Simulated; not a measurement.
# Mo on the Ge site in Ge₃N₄: how the atoms around it move

Mo on the Ge site in Ge₃N₄, a crystal with space group P6₃/m: charge state +1, in a supercell of 56 atoms whose total spin moment was set to 1 μB. The atoms were relaxed with PBEsol.

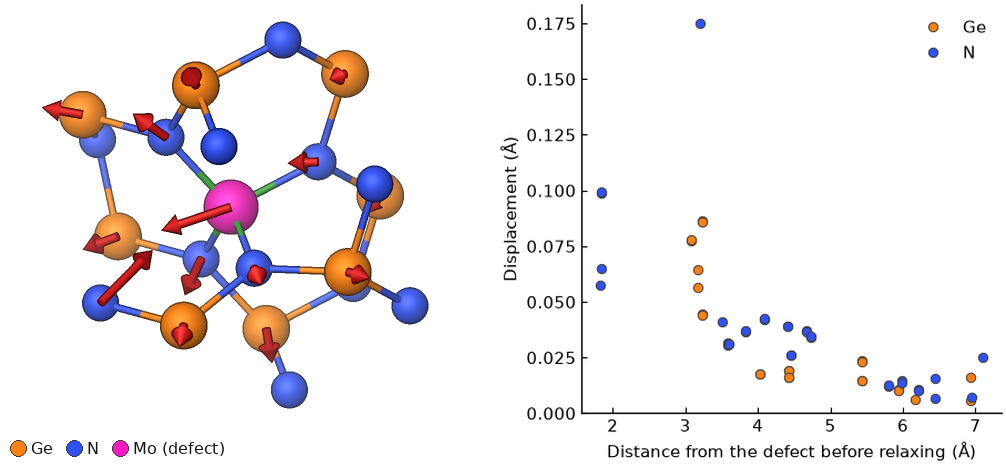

Left: the surroundings of the defect before relaxing, with arrows 9 times as long as the displacements. Right: how far each other atom moves.

The nearest neighbours of the Mo atom are four N. Their distance from it grows from 1.84 to 1.90 Å on average. They don't all do so alike: afterwards they lie between 1.88 and 1.95 Å away. Mo itself leaves the site's centre by 0.15 Å. The largest displacement of another atom is 0.17 Å; beyond 4.0 Å, half the shortest distance between a defect and its periodic image, no atom moves by more than 0.05 Å.

Cost of the run (relaxation of atoms, PBEsol, spin-polarised, Ge23MoN32, 56 atoms, charge +1, k-mesh 1×1×1, cutoff 420 eV): 2.9 min of wall time on 4 threads of Arm Neoverse V1, shared host.
